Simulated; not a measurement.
# C3H12BOP: a spread of methods and bases, part 2 of 2

Gaussian basis; the settings change from run to run.

## (6) r2SCAN0/def2-TZVPP

Options: charge +1, multiplicity 2, D3(BJ) dispersion.

The input, in.yaml:

```yaml
crystal:
  periodic: [false, false, false]
  atoms:
    - {symbol: C, position_ang: [0.221439, -1.865042, -0.870824]}
    - {symbol: O, position_ang: [-0.404392, -0.601909, -0.906883]}
    - {symbol: B, position_ang: [0.286225, 0.553040, -0.687569]}
    - {symbol: C, position_ang: [1.833533, 0.533660, -0.397431]}
    - {symbol: C, position_ang: [-0.547560, 1.880927, -0.748320]}
    - {symbol: P, position_ang: [-1.189993, -0.471963, 2.318181]}
    - {symbol: H, position_ang: [1.025198, -1.935825, -1.609227]}
    - {symbol: H, position_ang: [-0.533098, -2.618159, -1.100546]}
    - {symbol: H, position_ang: [0.637298, -2.072092, 0.120040]}
    - {symbol: H, position_ang: [2.256185, 1.533511, -0.288836]}
    - {symbol: H, position_ang: [2.039505, -0.017282, 0.527721]}
    - {symbol: H, position_ang: [2.389678, 0.016274, -1.187194]}
    - {symbol: H, position_ang: [-1.613137, 1.716057, -0.917245]}
    - {symbol: H, position_ang: [-0.167142, 2.527270, -1.547882]}
    - {symbol: H, position_ang: [-0.421645, 2.455352, 0.176022]}
    - {symbol: H, position_ang: [-2.097854, 0.489238, 1.806821]}
    - {symbol: H, position_ang: [-1.836606, -0.544187, 3.580806]}
    - {symbol: H, position_ang: [-1.915332, -1.567471, 1.784269]}
basis:
  gaussian: {orbitals: def2-TZVPP}
total_charge: 1
magnetization: {spin_polarized: true, initial_magnetization: 1}
hamiltonian: {xc: {name: r2SCAN0}, dispersion: d3bj}
output: {forces: true}
```

On the command line:

```sh
$ dft run in.yaml --threads 4 --pin off --events-out ev --progress --plain --max-ram 11315MiB
```

The log of the run, shortened:

```text
Warning: the engine holds no damping parameters fitted to this dispersion correction and functional, so the run takes those fitted to r2scan0 beside the three-body term, which d3bj leaves out (hamiltonian.dispersion, under Limitations)
Functional definition: r2SCAN0
  name "r2SCAN0"
  cite "Bursch, Neugebauer, Ehlert & Grimme, J. Chem. Phys. 156, 134105 (2022) doi:10.1063/5.0086040"
  cite "Furness, Kaplan, Ning, Perdew & Sun, J. Phys. Chem. Lett. 11, 8208 (2020) doi:10.1021/acs.jpclett.0c02405"
  cite "Furness, Kaplan, Ning, Perdew & Sun, J. Phys. Chem. Lett. 11, 9248 (2020) doi:10.1021/acs.jpclett.0c03077"
  parent r2scan
[...]
1868 factors; their error is unknown
[...]
mean field -15308.03808238 eV, -562.5600233668 hartree, gradient 2.4e-5 eV, S^2 0.755913; 3 other end points of the search recorded, 0 dependent functions left out
[...]
reference -15308.03809647 eV, -562.5600238845 hartree; 29, 28 occupied and 336, 337 virtual orbitals, 1868 factors
[...]
Atom 7 at    -0.533098    -2.618159    -1.100546 Å, force     0.178635     0.103552     0.012908 eV/Å
Atom 8 at     0.637298    -2.072092     0.120040 Å, force    -0.162056     0.114476    -0.118744 eV/Å
Atom 9 at     2.256185     1.533511    -0.288836 Å, force    -0.288656    -0.142812    -0.043736 eV/Å
Atom 10 at     2.039505    -0.017282     0.527721 Å, force    -0.238032     0.066175    -0.146220 eV/Å
Atom 11 at     2.389678     0.016274    -1.187194 Å, force    -0.428658     0.008357    -0.072187 eV/Å
Atom 12 at    -1.613137     1.716057    -0.917245 Å, force     0.234320    -0.249454    -0.017884 eV/Å
Atom 13 at    -0.167142     2.527270    -1.547882 Å, force     0.030779    -0.212837     0.146094 eV/Å
Atom 14 at    -0.421645     2.455352     0.176022 Å, force     0.078487    -0.125086    -0.154427 eV/Å
Atom 15 at    -2.097854     0.489238     1.806821 Å, force     0.568986     0.170227    -0.118664 eV/Å
Atom 16 at    -1.836606    -0.544187     3.580806 Å, force     0.732629     0.067020     0.101122 eV/Å
Atom 17 at    -1.915332    -1.567471     1.784269 Å, force     0.593741    -0.052715    -0.115531 eV/Å
Dipole moment:    -0.042962    -0.142682     0.482321 e Å
```

Run time: 45 s. Hardware: 4 threads of Arm Neoverse V2, shared host; peak memory 1.8 GiB.

Largest force 2.176 eV/Å, ⟨S²⟩ 0.756.

## (7) revPBE0/aug-pcseg-2

Options: unrestricted orbitals, D3(BJ) with three-body dispersion.

in.yaml: that of step 6 with these lines changed.

```diff
@@ -22,6 +22,4 @@
 basis:
-  gaussian: {orbitals: def2-TZVPP}
-total_charge: 1
-magnetization: {spin_polarized: true, initial_magnetization: 1}
-hamiltonian: {xc: {name: r2SCAN0}, dispersion: d3bj}
-output: {forces: true}
+  gaussian: {orbitals: aug-pcseg-2}
+magnetization: {spin_polarized: true, initial_magnetization: 0}
+hamiltonian: {xc: {name: revPBE0}, dispersion: d3bjatm}
```

The command is unchanged.

The log of the run, shortened:

```text
Functional definition: revPBE0
  name "revPBE0"
  cite "Zhang & Yang, Phys. Rev. Lett. 80, 890 (1998) doi:10.1103/PhysRevLett.80.890"
  cite "Adamo & Barone, J. Chem. Phys. 110, 6158 (1999) doi:10.1063/1.478522"
  cite "Perdew, Burke & Ernzerhof, Phys. Rev. Lett. 77, 3865 (1996) doi:10.1103/PhysRevLett.77.3865"
[...]
2082 factors; their error is unknown
[...]
mean field -15318.72402145 eV, -562.9527243841 hartree, gradient 2.8e-5 eV, S^2 0.000000; 0 other end points of the search recorded, 0 dependent functions left out
reference -15318.72410446 eV, -562.9527274348 hartree; 29, 29 occupied and 527, 527 virtual orbitals, 2082 factors
Total energy: -15319.50202449 eV, -562.9813154688 hartree
```

Wall time 29 s (4 threads of Arm Neoverse V2, shared host); peak memory 2.1 GiB.

⟨S²⟩ 0.000.

## (8) B97M-V/6-31++G**

This run has multiplicity 3.

in.yaml: that of step 7 with these lines changed.

```diff
@@ -22,4 +22,4 @@
 basis:
-  gaussian: {orbitals: aug-pcseg-2}
-magnetization: {spin_polarized: true, initial_magnetization: 0}
-hamiltonian: {xc: {name: revPBE0}, dispersion: d3bjatm}
+  gaussian: {orbitals: "6-31++G**"}
+magnetization: {spin_polarized: true, initial_magnetization: 2}
+hamiltonian: {xc: {name: B97M-V}}
```

Same command.

The log of the run, shortened:

```text
Functional definition: B97M-V
  name "B97M-V"
  cite "Mardirossian & Head-Gordon, J. Chem. Phys. 142, 074111 (2015) doi:10.1063/1.4907719"
  cite "Becke, J. Chem. Phys. 107, 8554 (1997) doi:10.1063/1.475007"
  cite "Vydrov & Van Voorhis, J. Chem. Phys. 133, 244103 (2010) doi:10.1063/1.3521275"
  # Of w^i u^j: cxij and so on, Table III.
[...]
  gx(w, u) = cx00 + cx01*u + cx02*u^2 + (cx10 + cx11*u)*w
  gss(w, u) = css00 + css02*u^2 + css10*w + (css32*w^3 + css42*w^4)*u^2
  gos(w, u) = cos00 + cos01*u + cos03*u^3 + cos10*w + cos32*w^3*u^2
[...]
      + integral(e_c_pw_mod_opposite_spin*gos(b97_w_opposite, b97_u_opposite)) + vv10(b, c)
1911 factors; their error is unknown
[...]
mean field -15311.67716299 eV, -562.6937571125 hartree, gradient 3.8e-6 eV, S^2 2.004559; 10 other end points of the search recorded, 0 dependent functions left out
reference -15311.67731148 eV, -562.6937625692 hartree; 30, 28 occupied and 160, 162 virtual orbitals, 1911 factors
Total energy: -15311.67731148 eV, -562.6937625692 hartree
```

Wall time 100 s (4 threads of Arm Neoverse V2, shared host); peak memory 1 GiB.

⟨S²⟩ 2.005.

## (9) B2PLYP/def2-mTZVP

This run has finite nuclei, high accuracy.

in.yaml: that of step 8 with these lines changed.

```diff
@@ -22,4 +22,4 @@
 basis:
-  gaussian: {orbitals: "6-31++G**"}
-magnetization: {spin_polarized: true, initial_magnetization: 2}
-hamiltonian: {xc: {name: B97M-V}}
+  gaussian: {orbitals: def2-mTZVP, nuclear_model: gaussian}
+hamiltonian: {xc: {name: B2PLYP}}
+accuracy: high
```

Same command.

The log of the run, shortened:

```text
Functional definition: B2PLYP
  name "B2PLYP"
  cite "Grimme, J. Chem. Phys. 124, 034108 (2006) doi:10.1063/1.2148954"
  cite "Becke, Phys. Rev. A 38, 3098 (1988) doi:10.1103/PhysRevA.38.3098"
  cite "Lee, Yang & Parr, Phys. Rev. B 37, 785 (1988) doi:10.1103/PhysRevB.37.785"
[...]
3423 factors; integrals over basis functions are off by at most 1.1e-8 eV
[...]
mean field -15303.81217727 eV, -562.4047242183 hartree, gradient 4.5e-8 eV, S^2 0.000000; 0 other end points of the search recorded, 0 dependent functions left out
10 core orbitals not correlated: weight in the atoms' cores, before any rotation towards them, 1.000 or more for the frozen orbitals, at most 0.000 for the correlated occupied ones
reference -15303.81221387 eV, -562.4047255631 hartree; 19, 19 occupied and 129, 129 virtual orbitals, 3423 factors
second order -26.94850924 eV of doubles, -0.00000000 eV of singles
Total energy: -15311.08831136 eV, -562.6721172141 hartree
```

It took 9 s on 4 threads of Arm Neoverse V2, shared host; peak memory 0.86 GiB.

## (10) BLYP/6-31++G**

Set apart from the defaults: multiplicity 3.

in.yaml: that of step 9 with these lines changed.

```diff
@@ -22,4 +22,4 @@
 basis:
-  gaussian: {orbitals: def2-mTZVP, nuclear_model: gaussian}
-hamiltonian: {xc: {name: B2PLYP}}
-accuracy: high
+  gaussian: {orbitals: "6-31++G**"}
+magnetization: {spin_polarized: true, initial_magnetization: 2}
+hamiltonian: {xc: {name: BLYP}}
```

Same command.

The log of the run, shortened:

```text
Functional definition: BLYP
  name "BLYP"
  cite "Becke, Phys. Rev. A 38, 3098 (1988) doi:10.1103/PhysRevA.38.3098"
  cite "Lee, Yang & Parr, Phys. Rev. B 37, 785 (1988) doi:10.1103/PhysRevB.37.785"
[...]
1911 factors; their error is unknown
[...]
mean field -15310.97697072 eV, -562.6680255212 hartree, gradient 2.5e-6 eV, S^2 2.002017; 10 other end points of the search recorded, 0 dependent functions left out
reference -15310.97744564 eV, -562.6680429740 hartree; 30, 28 occupied and 160, 162 virtual orbitals, 1911 factors
Total energy: -15310.97744564 eV, -562.6680429740 hartree
```

Run time: 47 s. Hardware: 4 threads of Arm Neoverse V2, shared host.

⟨S²⟩ 2.002.

## (11) All runs side by side

| level | charge | multiplicity | geometry | functions | energy (eV) | time |
| --- | --- | --- | --- | --- | --- | --- |
| PBE0/6-31G* | 0 | 1 | relaxed | 118 | -15308.849 | 1.2 s |
| PBE0/x2c-TZVPPall | 0 | 1 | relaxed | 365 | -15337.141 | 9 s |
| wPBEh/def2-mTZVPP | 0 | 1 | relaxed | 187 | -15312.457 | 3.5 s |
| r2SCANh/6-31G* | 0 | 1 | shaken | 118 | -15314.207 | 2.5 s |
| r2SCAN0/def2-TZVPP | 1 | 2 | relaxed | 365 | -15308.174 | 45 s |
| revPBE0/aug-pcseg-2 | 0 | 1 | relaxed | 556 | -15319.502 | 29 s |
| B97M-V/6-31++G** | 0 | 3 | relaxed | 190 | -15311.677 | 100 s |
| B2PLYP/def2-mTZVP | 0 | 1 | relaxed | 158 | -15311.088 | 9 s |
| BLYP/6-31++G** | 0 | 3 | relaxed | 190 | -15310.977 | 47 s |

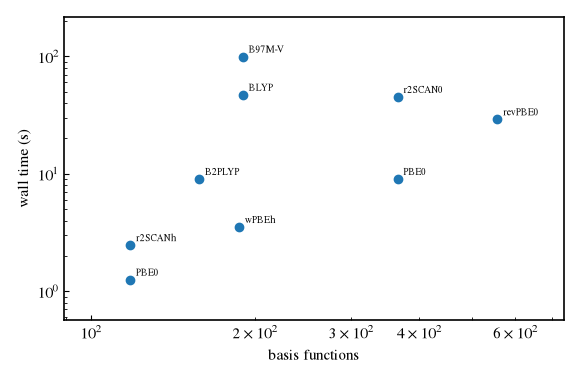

Wall time against the number of basis functions (shared host).

## (12) Outcome

This closing draws on all 2 parts.

```
                                         quantity                    value
                                             runs                        9
                                         quickest       PBE0/6-31G*, 1.2 s
                                          slowest  B97M-V/6-31++G**, 100 s
spread of total energies, same state and geometry                  28.3 eV
                  dipole, same state and geometry           0.96 to 1.03 D
```

**Reading.** Run time spans a factor of 80, from PBE0/6-31G* to B97M-V/6-31++G**. The jobs differ in tasks and options as well as level. The totals spread over 28 eV; they can't be compared across methods or bases. Some of these runs are scalar-relativistic and others not, which shifts the totals of all-electron atoms past neon by several eV an atom and more; core potentials, where a basis has them, take the core out of the total altogether. At the PBE0-D4/def2-TZVP geometry and in the same state, the sound runs without point charges leave forces up to 0.15 eV/Å (PBE0/6-31G*). At that geometry and state the dipole changes by 7 % between the lowest and highest value.
